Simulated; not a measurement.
# Monolayer MoSeS: surface electronic structure, part 2 of 4

How far below the vacuum do the levels of monolayer MoSeS lie, and where along the normal do they sit?

DFT, LDA, plane-wave PAW, default files, scalar-relativistic (the session's first sound run).

So far. Step 2 (The crystal that the slab is cut from): At this lattice the functional leaves a pressure of -5.4 GPa, which narrows the bands against the functional's own equilibrium.

## (3) Relaxation

System of this step: MoSeS. The cell holds 3 atoms: 1 S, 1 Mo and 1 Se. Its edges and angles: a = 3.253 Å, b = 3.253 Å, c = 18.207 Å, α = 90.0°, β = 90.0°, γ = 120.0°. It derives from MoSeS. How the cell was made: sheets cut from a layered crystal; 1 sheet. Regions: L1, 1 atom (1 S); L2, 1 atom (1 Mo); L3, 1 atom (1 Se). Vacuum lies along c.

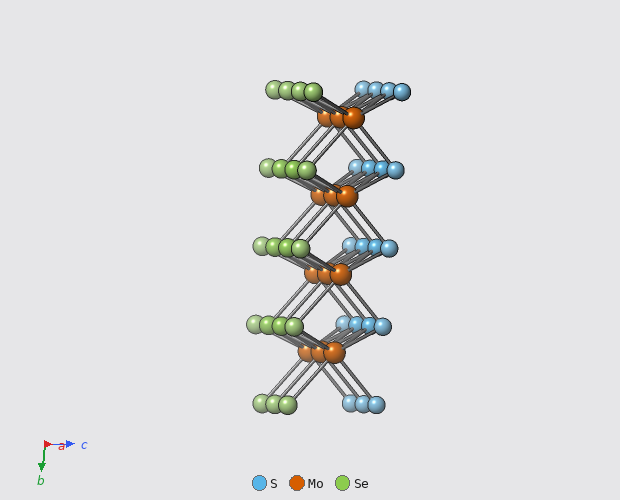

The cell of this step (sulfur blue, molybdenum orange, selenium green). 2×3×1 cells are drawn. Some periodic images of atoms are drawn too.

Levels and vacuum steps follow bond lengths, so the atoms are relaxed first. A dipole correction cancels the field between unlike faces. A dispersion term is on. Its parameters are those fitted for PBE, a rough choice beside LDA, which binds strongly by itself.

input.yaml reads:

```yaml
crystal:
  lattice:
    - [3.252511201, 0.0, 0.0]
    - [-1.626255601, 2.816757327, 0.0]
    - [0.0, 0.0, 18.2065315064]
  atoms:
    - { symbol: S, position: [0.333333333, 0.666666667, 0.588059922] }
    - { symbol: Mo, position: [0.0, 0.0, 0.504710203] }
    - { symbol: Se, position: [0.333333333, 0.666666667, 0.411940078] }
kpoints:
  mp_grid: { grid: [6, 6, 1] }
scf:
  occupations: { method: fermi_dirac, width: 0.02 }
  n_extra_bands: 8
hamiltonian:
  xc: lda
  pseudopotentials: { kind: paw }
  dispersion: d3bj
output:
  forces: true
  write_potential: true
  volumetric_format: []
efield:
  axis: 3
  dipole_correction: true
relax:
  f_tol: 0.03
  max_steps: 45
```

Started as:

```sh
> dft run input.yaml --threads 2 --pin off --max-ram 4096MiB --backend cpu --events-out ev --progress --plain --runs-dir out
```

Numbers of over 12 decimals in the logs are rounded to 6 here.

Log:

```text
Warning: the engine holds no damping parameters fitted to this dispersion correction and functional, so the run takes those fitted to pbe (hamiltonian.dispersion, under Limitations)
[...]
Crystal: 3 atoms, lattice volume = 166.800 Å³
Basis set: ecut = 420 eV, 3325 PW (Γ)
Bands: 26, of which v1, the nominal top of the filled ones, is band 18 counted from 1 (17 counted from 0)
Symmetry: 6 space group operations
[...]
k-points: 7 of 36 (time reversal used)
[...]
SCF iter   1: F=—  HF=-11099.028681 eV  |F-HF|=—  |Δ(HF+E_count)|=         —  Δρ=5.33e-3  dr2=1.77e-1  ethr=1.77e-3  p=-0.061 e·Å  D=-6.60e-2 V/Å  ΔV_dip=1.20 eV  dr2_dipole=5.02e-2  V_vac-E_F(+/−)=5.74/4.54 eV  ⟨swp⟩=9.6  Hψ=1021  notcnv=0  defer=1
efield: sawtooth ramp at fractional position 0.9500 (placed from the atoms, in the widest stretch of the axis that holds none; the zero of the levels goes with the place), width 0.1000; the density the first Hamiltonian is built on has a dipole p = -0.061 e·Å; the dipole correction subtracts the counter field D = -6.60e-2 V/Å, which shifts the + side's vacuum level by +1.20 eV against the − side's; the planar-averaged density in the ramp window peaks in size at 5.3e-5 e/Å³
[...]
SCF iter   2: F=—  HF=-11099.428870 eV  |F-HF|=—  |Δ(HF+E_count)|=   4.00e-1  Δρ=1.43e-2  dr2=3.74e0  ethr=4.92e-4  p=0.091 e·Å  D=9.91e-2 V/Å  ΔV_dip=-1.80 eV  dr2_dipole=1.18e0  V_vac-E_F(+/−)=4.29/6.09 eV  ⟨swp⟩=4.1  Hψ=389  notcnv=0  defer=24  recentre
[...]
SCF iter   7: F=-11099.011500 eV  HF=-11099.011504 eV  |F-HF|=3.20e-6  |Δ(HF+E_count)|=   1.31e-5  Δρ=4.86e-5  dr2=4.55e-6  ethr=6.25e-8  p=-0.036 e·Å  D=-3.93e-2 V/Å  ΔV_dip=0.72 eV  dr2_dipole=2.76e-7  V_vac-E_F(+/−)=5.50/4.78 eV  ⟨swp⟩=13.3  Hψ=1670  notcnv=0
SCF 1 converged in 7 iterations: F = -11099.011500 eV  dr2 = 4.55e-6
[...]
relax step   1: F+E_penalty+E_count = -11099.01150044 eV  Δ(F+E_penalty+E_count) = +0.000e0 eV  max|allowed force component| = 5.287e-1 eV/Å  Δτ_max = 0.0000 Å  (7 SCF iters, dr2 threshold 2.25e-5 eV, accepted)
[...]
iter 1 solved again at ethr=3.79e-5 eV; its pass at ethr=3.10e-3 eV (dr2=1.37e-2 eV) is discarded
SCF iter   1: F=—  HF=-11099.017131 eV  |F-HF|=—  |Δ(HF+E_count)|=         —  Δρ=2.58e-3  dr2=1.51e-2  ethr=3.79e-5  p=-0.036 e·Å  D=-3.93e-2 V/Å  ΔV_dip=0.72 eV  dr2_dipole=7.83e-6  V_vac-E_F(+/−)=5.56/4.85 eV  ⟨swp⟩=2.6  Hψ=778  notcnv=0  defer=27
efield: sawtooth ramp at fractional position 0.9500 (handed on by an earlier solve), width 0.1000; the density the first Hamiltonian is built on has a dipole p = -0.036 e·Å; the dipole correction subtracts the counter field D = -3.93e-2 V/Å, which shifts the + side's vacuum level by +0.72 eV against the − side's; the planar-averaged density in the ramp window peaks in size at 1.3e-5 e/Å³
[...]
SCF iter   2: F=—  HF=-11099.021384 eV  |F-HF|=—  |Δ(HF+E_count)|=   4.25e-3  Δρ=3.22e-3  dr2=5.16e-2  ethr=3.79e-5  p=-0.034 e·Å  D=-3.72e-2 V/Å  ΔV_dip=0.68 eV  dr2_dipole=3.50e-5  V_vac-E_F(+/−)=5.36/4.68 eV  ⟨swp⟩=3.0  Hψ=291  notcnv=0  defer=27  recentre
[...]
SCF iter   6: F=-11099.013994 eV  HF=-11099.013994 eV  |F-HF|=2.60e-7  |Δ(HF+E_count)|=   6.06e-6  Δρ=8.17e-5  dr2=4.99e-6  ethr=4.85e-8  p=-0.034 e·Å  D=-3.71e-2 V/Å  ΔV_dip=0.68 eV  dr2_dipole=4.15e-8  V_vac-E_F(+/−)=5.53/4.85 eV  ⟨swp⟩=11.0  Hψ=1481  notcnv=0
SCF 2 converged in 6 iterations: F = -11099.013994 eV  dr2 = 4.99e-6
relax step   2: F+E_penalty+E_count = -11099.01399375 eV  Δ(F+E_penalty+E_count) = -2.493e-3 eV  max|allowed force component| = 6.213e-1 eV/Å  Δτ_max = 0.0581 Å  (6 SCF iters, dr2 threshold 1.75e-5 eV, accepted)
SCF iter   1: F=—  HF=-11099.028105 eV  |F-HF|=—  |Δ(HF+E_count)|=         —  Δρ=1.20e-3  dr2=3.42e-3  ethr=8.78e-5  p=-0.034 e·Å  D=-3.71e-2 V/Å  ΔV_dip=0.68 eV  dr2_dipole=2.41e-5  V_vac-E_F(+/−)=5.49/4.82 eV  ⟨swp⟩=3.7  Hψ=434  notcnv=0  defer=27
[...]
SCF iter   6: F=-11099.027214 eV  HF=-11099.027217 eV  |F-HF|=3.11e-6  |Δ(HF+E_count)|=   1.45e-7  Δρ=4.90e-5  dr2=4.24e-6  ethr=4.74e-8  p=-0.035 e·Å  D=-3.85e-2 V/Å  ΔV_dip=0.70 eV  dr2_dipole=1.94e-7  V_vac-E_F(+/−)=5.51/4.81 eV  ⟨swp⟩=12.6  Hψ=1561  notcnv=0
SCF 3 converged in 6 iterations: F = -11099.027214 eV  dr2 = 4.24e-6
relax step   3: F+E_penalty+E_count = -11099.02721398 eV  Δ(F+E_penalty+E_count) = -1.322e-2 eV  max|allowed force component| = 4.272e-2 eV/Å  Δτ_max = 0.0273 Å  (6 SCF iters, dr2 threshold 2.41e-5 eV, accepted)
SCF iter   1: F=—  HF=-11099.027252 eV  |F-HF|=—  |Δ(HF+E_count)|=         —  Δρ=7.80e-5  dr2=1.11e-5  ethr=1.08e-7  p=-0.035 e·Å  D=-3.85e-2 V/Å  ΔV_dip=0.70 eV  dr2_dipole=2.19e-6  V_vac-E_F(+/−)=5.51/4.81 eV  ⟨swp⟩=2.9  Hψ=446  notcnv=0  defer=27
[...]
SCF iter   6: F=-11099.027251 eV  HF=-11099.027251 eV  |F-HF|=9.96e-9  |Δ(HF+E_count)|=   1.18e-8  Δρ=2.71e-6  dr2=1.45e-8  ethr=2.78e-10  p=-0.036 e·Å  D=-3.87e-2 V/Å  ΔV_dip=0.70 eV  dr2_dipole=7.33e-11  V_vac-E_F(+/−)=5.51/4.81 eV  ⟨swp⟩=9.9  Hψ=1065  notcnv=0
SCF 4 converged in 6 iterations: F = -11099.027251 eV  dr2 = 1.45e-8
relax step   4: F+E_penalty+E_count = -11099.02725110 eV  Δ(F+E_penalty+E_count) = -3.713e-5 eV  max|allowed force component| = 8.015e-3 eV/Å  Δτ_max = 0.0009 Å  (6 SCF iters, accepted)
NSCF: frozen V_eff on 7 k-points
the band table was solved once a step of the walk had ended and its energy, with any forces and stress, was formed, with the checks that follow a solve (1311 applications of the Hamiltonian). They found nothing against the state; the energy, forces and stress were not computed again (output.eigenvalues in the input reference)
WARN: The output density's exchange-correlation potential varies sharply where the density is thin. Do not read a vacuum level from v_tot or v_xc, or from such a field of the output density. On a cell that repeats whose density bears no net charge and no dipole along the vacuum's axis use v_es (v_loc + v_h of the components); under efield.dipole_correction with no amplitude use v_es + v_field, which holds any externa [...]
SCF converged after 6 iterations
Free energy (F): -11099.027251 eV
[...]
Internal energy: -11099.027251 eV  (E = F + TS)
E sigma→0 (E₀):  -11099.027251 eV
Fermi energy:    0.601781 eV
Dipole field:    D = -0.038703 V/Å  (p = -0.035677 e·Å, saw-weighted, corrected)
Work function:   Φ+ = 5.5120 eV   Φ− = 4.8073 eV
Levels:          The Fermi level and band energies are counted from a zero that moves with the ramp; work functions are not
[...]
--- Forces (eV/Å), atoms counted from 1 ---
  atom   1  S      0.00000000    -0.00000000    -0.00408089
  atom   2  Mo    -0.00000000    -0.00000000     0.00834734
  atom   3  Se     0.00000000    -0.00000000    -0.00327026
  max |Σ_I F_I| component: 9.96e-4 eV/Å
--- Band table (eV; the first three rows and the last of 7) ---
  k-point 0: bands = [... 14 lower, -1.9382, -1.5399, -1.5399, -0.0391, 2.6618, 2.6618, 3.0547, 3.0547, ... 4 higher]
  k-point 1: bands = [... 14 lower, -2.5959, -1.9220, -1.2349, -0.3262, 2.0293, 2.4270, 2.5633, 3.2450, ... 4 higher]
  k-point 2: bands = [... 14 lower, -3.0022, -1.7274, -1.4465, -1.0548, 1.9631, 1.9853, 3.1275, 3.9513, ... 4 higher]
  k-point 6: bands = [... 14 lower, -3.6697, -3.0249, -2.1443, -0.2413, 1.2565, 2.8016, 3.2273, 4.5032, ... 4 higher]
--- Relaxed structure (4 steps of the walk, 4 accepted, 0 SCFs on fresh bases) ---
  F+E_penalty+E_count = -11099.02725110 eV   max|allowed force component| = 8.015e-3 eV/Å
  atoms:
    - { symbol: S, position: [0.333333, 0.666667, 0.586468] }
    - { symbol: Mo, position: [-1.2353646449151682e-17, -2.4671622798169472e-17, 0.504660] }
    - { symbol: Se, position: [0.333333, 0.666667, 0.413581] }
```

Wall time 4 s (2 threads of Arm Neoverse V2, shared host); peak memory 0.37 GiB; 7.6 s of CPU time.

Step by step:

| step | energy less that of the first step (eV) | largest force component (eV/Å) |
| --- | --- | --- |
| 1 | 0.0000 | 0.5287 |
| 2 | -0.0025 | 0.6213 |
| 3 | -0.0157 | 0.0427 |
| 4 | -0.0158 | 0.0080 |

The run keeps the 6 symmetry operations that it works with, so distortions that break them were not tested.

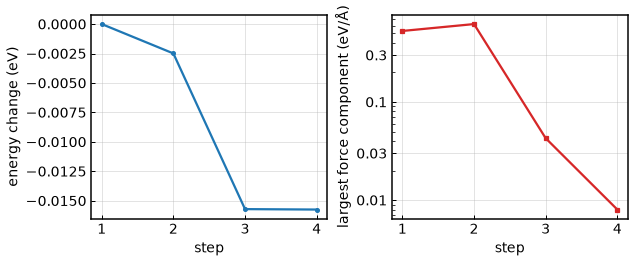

Energy and largest force along the relaxation.

The atoms that moved most (Å):

| atom | dx | dy | dz | length |
| --- | --- | --- | --- | --- |
| Se3 | 0.000 | 0.000 | 0.030 | 0.030 |
| S1 | 0.000 | 0.000 | -0.029 | 0.029 |

Final coordinates:

```cif
data_structure
_symmetry_space_group_name_H-M 'P 1'
_symmetry_Int_Tables_number 1
_cell_length_a 3.2525
_cell_length_b 3.2525
_cell_length_c 18.2065
_cell_angle_alpha 90.000
_cell_angle_beta 90.000
_cell_angle_gamma 120.000
_cell_volume 166.80
loop_
_atom_site_label
_atom_site_type_symbol
_atom_site_fract_x
_atom_site_fract_y
_atom_site_fract_z
_atom_site_occupancy
S1 S 0.33333 0.66667 0.58647 1
Mo2 Mo 0.00000 0.00000 0.50466 1
Se3 Se 0.33333 0.66667 0.41358 1
```

A gap read on the k-mesh alone can miss the band edges.

Numbers from this step:

| Item | Value |
| --- | --- |
| free energy | -11099.0273 eV |
| Fermi energy | 0.6018 eV |
| symmetry operations | 6 |
| gap on the k-mesh | 1.296 eV |
| ionisation potential, upper face | 6.153 eV |
| upper vacuum level less the lowest empty level (Kohn–Sham affinity) | 4.857 eV |
| ionisation potential, lower face | 5.448 eV |

The relaxation ends 5.3 meV an atom lower, with a largest force component of 0.0080 eV/Å.

## (4) Bands by layer

The main run: bands along the zone's path, the projected DOS and the planar potential.

input.yaml reads:

```yaml
crystal:
  lattice:
    - [3.2525112015, 3.0e-10, 0.0]
    - [-1.626255601, 2.8167573264, 0.0]
    - [0.0, 0.0, 18.2065315064]
  atoms:
    - { symbol: S, position: [0.3333333333, 0.6666666667, 0.586468387] }
    - { symbol: Mo, position: [0.0, 0.0, 0.504660496] }
    - { symbol: Se, position: [0.3333333333, 0.6666666667, 0.41358132] }
kpoints:
  mp_grid: { grid: [12, 12, 1] }
scf:
  occupations: { method: fermi_dirac, width: 0.02 }
  n_extra_bands: 8
hamiltonian:
  xc: lda
  pseudopotentials: { kind: paw }
output:
  forces: true
  write_potential: true
  volumetric_format: []
  efg: { contact_densities: true }
  dos:
    projected: true
    de: 0.05
    e_range: [-30, 12]
    method: { smearing: { sigma: 0.12, scheme: gaussian } }
  eigenstates:
    kpoints:
      - [0.33333333, 0.33333333, 0.0]
      - [0.31666667, 0.31666667, 0.0]
      - [0.3, 0.3, 0.0]
      - [0.28333333, 0.28333333, 0.0]
      - [0.26666667, 0.26666667, 0.0]
      - [0.25, 0.25, 0.0]
      # [... 40 more points ...]
      - [0.36666667, 0.26666667, 0.0]
      - [0.35, 0.3, 0.0]
    e_range: [-8.0, 6.0]
    unfold:
      supercell_matrix: [[1, 0, 0], [0, 1, 0], [0, 0, 1]]
      layers:
        axis: 3
        edges: [0.192239, 0.435133, 0.458325, 0.541675, 0.564867, 0.807761]
efield:
  axis: 3
  dipole_correction: true
```

Log:

```text
[...]
Crystal: 3 atoms, lattice volume = 166.800 Å³
Basis set: ecut = 420 eV, 3325 PW (Γ)
Bands: 26, of which v1, the nominal top of the filled ones, is band 18 counted from 1 (17 counted from 0)
Symmetry: 6 space group operations
[...]
k-points: 19 of 144 (time reversal used)
[...]
SCF iter   1: F=—  HF=-11098.052477 eV  |F-HF|=—  |Δ(HF+E_count)|=         —  Δρ=5.16e-3  dr2=1.49e-1  ethr=1.77e-3  p=-0.059 e·Å  D=-6.39e-2 V/Å  ΔV_dip=1.16 eV  dr2_dipole=4.04e-2  V_vac-E_F(+/−)=5.76/4.60 eV  ⟨swp⟩=9.4  Hψ=2855  notcnv=0  defer=2
[...]
SCF iter   9: F=-11098.038482 eV  HF=-11098.038482 eV  |F-HF|=4.61e-9  |Δ(HF+E_count)|=   3.93e-8  Δρ=3.44e-6  dr2=1.43e-8  ethr=2.78e-10  p=-0.036 e·Å  D=-3.88e-2 V/Å  ΔV_dip=0.71 eV  dr2_dipole=5.58e-11  V_vac-E_F(+/−)=5.51/4.80 eV  ⟨swp⟩=19.0  Hψ=4112  notcnv=0
SCF 1 converged in 9 iterations: F = -11098.038482 eV  dr2 = 1.43e-8
[...]
efield: sawtooth ramp at fractional position 0.9500 (kept from the solve that this one continues, or follows in the run), width 0.1000; the density the first Hamiltonian is built on has a dipole p = -0.036 e·Å; the dipole correction subtracts the counter field D = -3.88e-2 V/Å, which shifts the + side's vacuum level by +0.71 eV against the − side's; the planar-averaged density in the ramp window peaks in size at 1.3e-5 e/Å³
[...]
SCF converged after 9 iterations
Free energy (F): -11098.038482 eV
[...]
Internal energy: -11098.038482 eV  (E = F + TS)
E sigma→0 (E₀):  -11098.038482 eV
Fermi energy:    0.606197 eV
Dipole field:    D = -0.038818 V/Å  (p = -0.035783 e·Å, saw-weighted, corrected)
Work function:   Φ+ = 5.5088 eV   Φ− = 4.8020 eV
[...]
--- Forces (eV/Å), atoms counted from 1 ---
  atom   1  S      0.00000000    -0.00000000     0.09571505
  atom   2  Mo     0.00000000    -0.00000000     0.01233951
  atom   3  Se     0.00000000    -0.00000000    -0.10704953
  max |Σ_I F_I| component: 1.01e-3 eV/Å
[...]
atom   1  S  V_zz =    -6.402927   η = 0.0000   by run symmetry: allowed
            electrostatic potential = -1625.823617 V   contact ρ = 19607.238767 e/Å³
  atom   2  Mo V_zz =    -8.178327   η = 0.0000   by run symmetry: allowed
            electrostatic potential = -6340.275088 V   contact ρ = 592709.910679 e/Å³
  atom   3  Se V_zz =   -12.054946   η = 0.0000   by run symmetry: allowed
            electrostatic potential = -4701.475485 V   contact ρ = 261631.952423 e/Å³
--- Band table (eV; the first three rows and the last of 19) ---
  k-point 0: bands = [... 14 lower, -1.9391, -1.5403, -1.5403, -0.0390, 2.6612, 2.6612, 3.0533, 3.0533, ... 4 higher]
  k-point 1: bands = [... 14 lower, -2.2994, -1.6770, -1.3080, -0.0878, 2.4623, 2.6859, 2.7983, 2.9464, ... 4 higher]
  k-point 2: bands = [... 14 lower, -2.5965, -1.9228, -1.2359, -0.3263, 2.0283, 2.4265, 2.5619, 3.2444, ... 4 higher]
  k-point 18: bands = [... 14 lower, -3.6707, -3.0255, -2.1451, -0.2428, 1.2568, 2.8011, 3.2258, 4.5030, ... 4 higher]
```

Elapsed: 12 s, on 2 threads; peak memory 0.48 GiB; 23 s of CPU time.

This step gave:

| Property | Result |
| --- | --- |
| free energy | -11098.0385 eV |
| Fermi energy | 0.6062 eV |
| share of occupied states in no projected shell | 0.0103 of the occupied states in the window |
| ionisation potential, upper face | 6.154 eV |
| upper vacuum level less the lowest empty level (Kohn–Sham affinity) | 4.858 eV |
| ionisation potential, lower face | 5.447 eV |

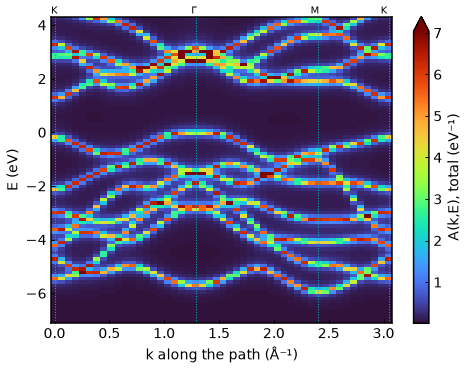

A(k,E), total over k along the path and E. Zero: valence-band maximum.

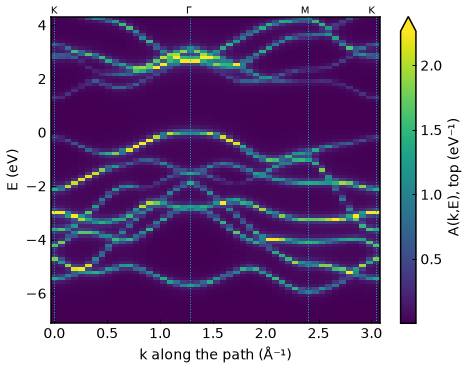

A(k,E), top over k along the path and E. Zero: valence-band maximum.

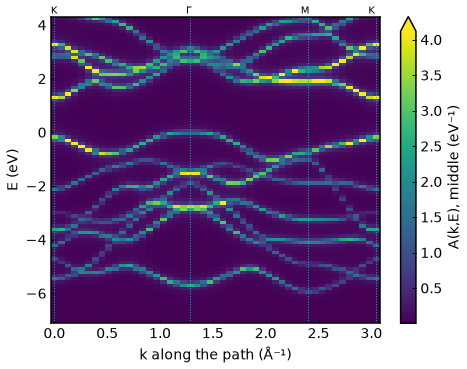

A(k,E), middle over k along the path and E. Zero: valence-band maximum.

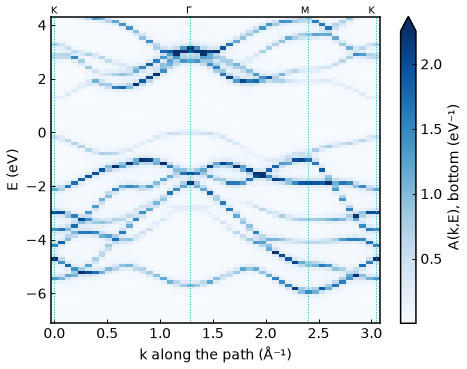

A(k,E), bottom over k along the path and E. Zero: valence-band maximum.

Peaks of A(k,E) at the labelled points: for each region the eleven nearest the zero at most, each over 6 % of that point's highest, and the highest may be left out; weight and spread sum the levels within three half widths or 0.3 eV, so near peaks share levels. Peaks of the spectral function, the first 40 of 108 rows:

| point | weight on | E (eV) | A (1/eV) | weight near the peak | rms spread of levels (eV) |
| --- | --- | --- | --- | --- | --- |
| K | total | -5.43 | 6.413 | 1 | 0 |
| K | total | -4.71 | 6.386 | 1 | 0 |
| K | total | -4.21 | 6.343 | 1 | 0 |
| K | total | -3.63 | 6.456 | 1 | 0 |
| K | total | -2.99 | 6.278 | 1 | 0 |
| K | total | -2.11 | 6.222 | 1 | 0 |
| K | total | -0.19 | 6.187 | 1 | 0 |
| K | total | 1.31 | 6.174 | 1 | 0 |
| K | total | 2.85 | 6.405 | 1 | 0 |
| K | total | 3.27 | 6.47 | 1 | 0 |
| K | top | -5.43 | 1.551 | 0.242 | 0 |
| K | top | -4.71 | 1.766 | 0.276 | 0 |
| K | top | -4.21 | 1.846 | 0.291 | 0 |
| K | top | -3.63 | 1.575 | 0.242 | 0 |
| K | top | -2.99 | 2.854 | 0.457 | 0 |
| K | top | -2.11 | 1.894 | 0.304 | 0 |
| K | top | -0.19 | 0.469 | 0.075 | 0 |
| K | top | 1.31 | 0.317 | 0.051 | 0 |
| K | top | 2.85 | 1.517 | 0.239 | 0 |
| K | top | 3.27 | 0.63 | 0.095 | 0 |
| K | middle | -5.43 | 1.78 | 0.278 | 0 |
| K | middle | -4.71 | 0.794 | 0.122 | 0 |
| K | middle | -4.21 | 1.545 | 0.244 | 0 |
| K | middle | -3.63 | 2.724 | 0.426 | 0 |
| K | middle | -2.99 | 0.406 | 0.061 | 0 |
| K | middle | -2.11 | 1.9 | 0.306 | 0 |
| K | middle | -0.19 | 4.648 | 0.752 | 0 |
| K | middle | 1.31 | 4.553 | 0.738 | 0 |
| K | middle | 2.85 | 2.949 | 0.457 | 0 |
| K | middle | 3.27 | 4.451 | 0.691 | 0 |
| K | bottom | -5.43 | 1.553 | 0.241 | 0 |
| K | bottom | -4.71 | 2.355 | 0.371 | 0 |
| K | bottom | -4.21 | 1.733 | 0.273 | 0 |
| K | bottom | -3.63 | 1.613 | 0.249 | 0 |
| K | bottom | -2.99 | 2.059 | 0.329 | 0 |
| K | bottom | -2.11 | 1.499 | 0.241 | 0 |
| K | bottom | -0.19 | 0.663 | 0.107 | 0 |
| K | bottom | 1.31 | 0.243 | 0.039 | 0 |
| K | bottom | 2.85 | 1.508 | 0.238 | 0 |
| K | bottom | 3.27 | 0.749 | 0.114 | 0 |

The DOS has structure finer than the step of the table below, so its rows give means over 2 eV, whole bins alone (the curve runs from -16.2 to 6.12 eV). Peaks (eV: height): total -4.0: 5.64, -3.3: 5.34, -1.8: 4.70, 1.9: 5.24; Mo 4d -3.2: 1.80, -0.8: 2.01, 1.9: 3.53, 2.2: 2.74; S 3p -5.1: 1.43, -4.0: 1.88, -3.3: 1.95, -1.7: 1.28; Se 4p -5.1: 1.09, -4.0: 1.51, -3.3: 1.44, -1.8: 1.93; S 3s -12.2: 2.49.

* holds the states left over by the projection beside any projected weight of its own. The DOS by E, zero at the valence-band maximum; means over each step; 7 of 8 lines; values in states/eV/cell:

| E (eV) | total | Mo 4d | S 3p | Se 4p | S 3s | Se 4s | Mo 5s |
| --- | --- | --- | --- | --- | --- | --- | --- |
| -14 | 0.509 | 0.0148 | 0.00518 | 0.0140 | 0.0681 | 0.296 | 0.107 |
| -12 | 1.49 | 0.174 | 0.0175 | 0.0147 | 0.710 | 0.521 | 0.0397 |
| -10 | 0 | 0 | 0 | 0 | 0 | 0 | 0 |
| -8 | 0 | 0 | 0 | 0 | 0 | 0 | 0 |
| -6 | 1.10 | 0.333 | 0.312 | 0.365 | 0.0133 | 0.0100 | 0.0456 |
| -4 | 2.53 | 0.763 | 0.862 | 0.714 | 0.0528 | 0.0494 | 0.0492 |
| -2 | 2.38 | 0.734 | 0.682 | 0.863 | 0.0215 | 0.0221 | 0.00868 |
| 0 | 0.994 | 0.604 | 0.240 | 0.110 | 0.00784 | 0.00362 | 0.00749 |
| 2 | 2.54 | 1.53 | 0.398 | 0.442 | 0.0250 | 0.0241 | 0.0284 |
| 4 | 1.48 | 0.676 | 0.326 | 0.329 | 0.0350 | 0.0240 | 0.00506 |

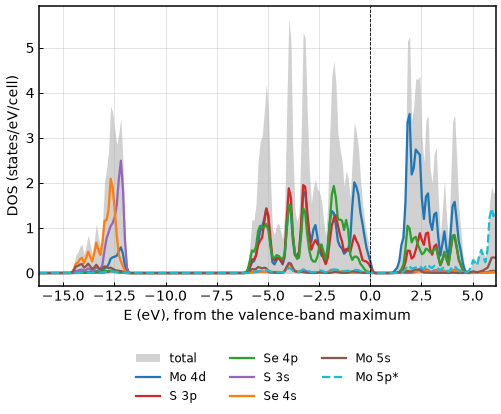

DOS, plotted against E.

[end of part 2 of 4]

[Logs are printed without paths, hosts, clocks, repeated set-up lines and the standing remarks that a program may print on its own settings, such as how far it seeks lower states.]

[Hosts, paths, dates, database ids (printed as entryN), source tags and the programs' standing remarks are cut or masked in the printed files.]

[Maps of the electrostatic potential energy from the program leave out the sawtooth potential of an applied field or a dipole correction, so their vacuum need not be flat; work functions include it.]
